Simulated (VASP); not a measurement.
# Ti on the Mg site in Mg₂TiO₄: how the atoms around it move

Ti on the Mg site in Mg₂TiO₄, a crystal with space group Imma: charge state +2, in a supercell of 56 atoms. The atoms were relaxed with PBEsol in VASP.

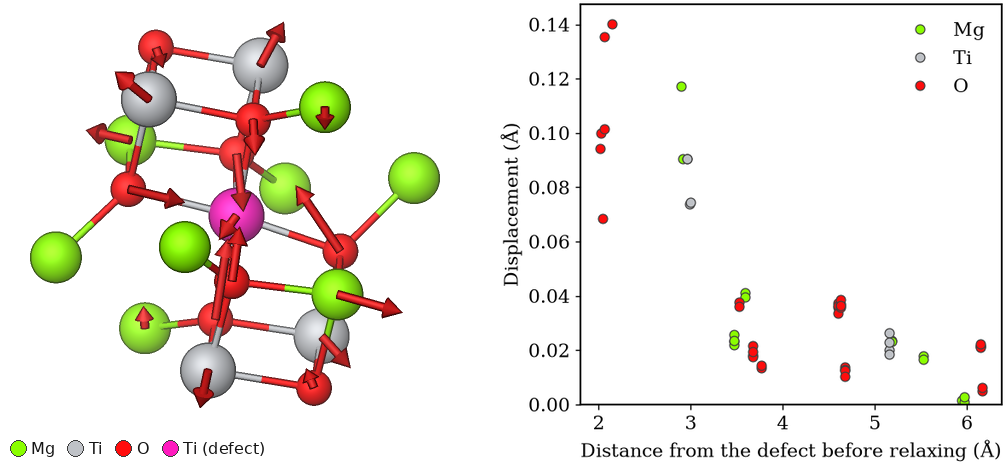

Left: the surroundings of the defect before relaxing, with arrows 11 times as long as the displacements. Right: how far each other atom moves.

The nearest neighbours of the Ti atom are six O. Their distance from it shrinks from 2.06 to 1.97 Å on average. The largest displacement of another atom is 0.14 Å; beyond 4.2 Å, half the shortest distance between a defect and its periodic image, no atom moves by more than 0.04 Å.

The run (VASP, relaxation of atoms, PBEsol, spin-polarised, Mg15Ti9O32, 56 atoms, charge +2, k-mesh 2×2×2, cutoff 400 eV) took 37 min on 4 MPI ranks of Intel Xeon Platinum 8488C (Sapphire Rapids), shared host.
